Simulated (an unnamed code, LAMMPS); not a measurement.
## Glassy 68SiO2-14MgO-11ZnO-7BaO (mol %) (75 atoms): a reference run and its variants

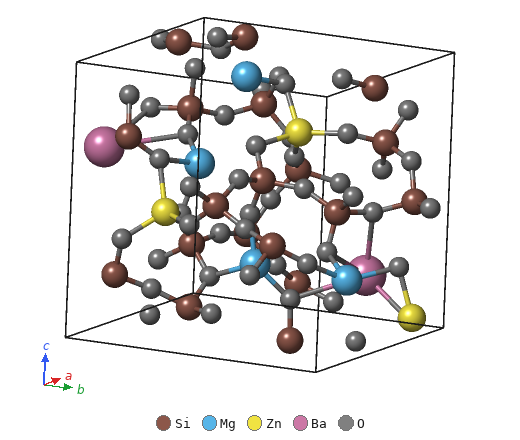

The cell (silicon brown, magnesium blue, zinc yellow, barium pink, oxygen grey). Bonds to atoms that aren't drawn are left out. Some periodic images of atoms are drawn too.

Density of this cell: 2.53 g/cm³. The cell holds 75 atoms: 19 Si, 4 Mg, 3 Zn, 2 Ba and 47 O. Its edges and angles: a = 10.675 Å, b = 10.675 Å, c = 10.675 Å, α = 90.0°, β = 90.0°, γ = 90.0°. 75 atoms (19 Si, 4 Mg, 3 Zn, 2 Ba, 47 O) placed at random at 2.53 g/cm³, melted at 4000 K for 10 ps at fixed volume with the Morse and Coulomb pair potential with partial charges (Pedone, Malavasi, Menziani, Cormack and Segre, J. Phys. Chem. B 110, 11780 (2006)). Quenched from 4000 K to 300 K at 25 K/ps and fixed volume, held 5 ps, then minimised at fixed cell.

Geometry: as in the input.

Reference run: Kohn-Sham DFT, PBE, PAW (set soft_2), plane waves (unnamed code), cutoff 420 eV, Γ point, fermi-dirac smearing of 0.025 eV.

```
r.m.s. force component                           : 0.9278 eV/Å
pressure                                         : 0.9137 GPa
gap (highest filled to lowest empty level) : 2.184 eV
SCF cycles                                       : 10
time                                             : 3.6 min on 4 threads of Arm Neoverse V1, shared host
```

Variants, in no order:
A. cutoff 250 eV
B. cutoff 300 eV
C. k-mesh 2×2×2
D. functional BLYP

**Question.** Rank the variants by how far their forces lie from the reference's, least first.

C, B, D, A.

| variant | Δ force, r.m.s. (meV/Å) | share of r.m.s. force (%) |
| --- | --- | --- |
| C. k-mesh 2×2×2 | 4.04 | 0.436 |
| B. cutoff 300 eV | 19.8 | 2.14 |
| D. functional BLYP | 37.8 | 4.08 |
| A. cutoff 250 eV | 137 | 14.8 |

[Logs are printed without paths, hosts, clocks, repeated set-up lines and the standing remarks that a program may print on its own settings, such as how far it seeks lower states.]

[Hosts, paths, dates, database ids (printed as entryN), source tags and the programs' standing remarks are cut or masked in the printed files.]
